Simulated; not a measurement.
# K₂NaYF₆: X-ray emission and the states behind it

K₂NaYF₆ (space group Fm3̄m, No. 225), with a = 8.917 Å. An LDA calculation by the program (a plane-wave cutoff of 420 eV and 6 × 6 × 6 k-points); the density of states was taken on 8 × 8 × 8 k-points. Each emission line was made from the density of states around the emitting atom, broadened by 0.3 eV (Gaussian, full width), by the core hole's lifetime and by 0.08 eV more for each eV of depth, for the lifetime of the hole that is left in the band, without transition matrix elements; energies count from the valence-band top, not from the core level.

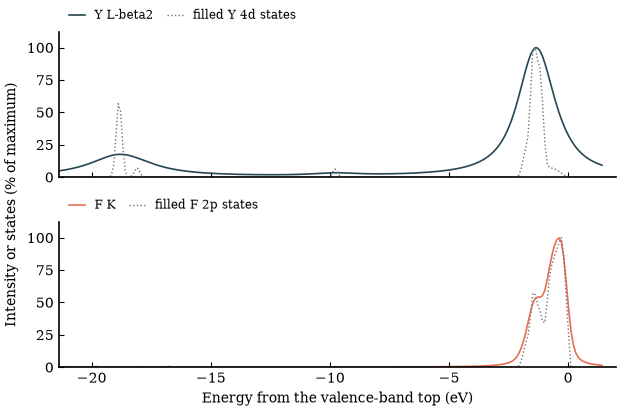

Maxima of at least 15 % of a line's height: Y L-beta2 at −18.8 eV (18 %) and −1.4 eV (100 %); F K at −0.4 eV. Each line shows only some of the states around its own atom: Y L-beta2 the d states of Y; F K the p states of F.

The run says nothing on whether this crystal structure is the stable one.

Cost of the run (SCF, states at listed k-points, bands and DOS, LDA, K2NaYF6, 10 atoms, k-mesh 6×6×6, cutoff 420 eV, dense mesh 8×8×8): 15 s of wall time on 4 threads of AMD EPYC 9R14 (Zen 4), shared host.
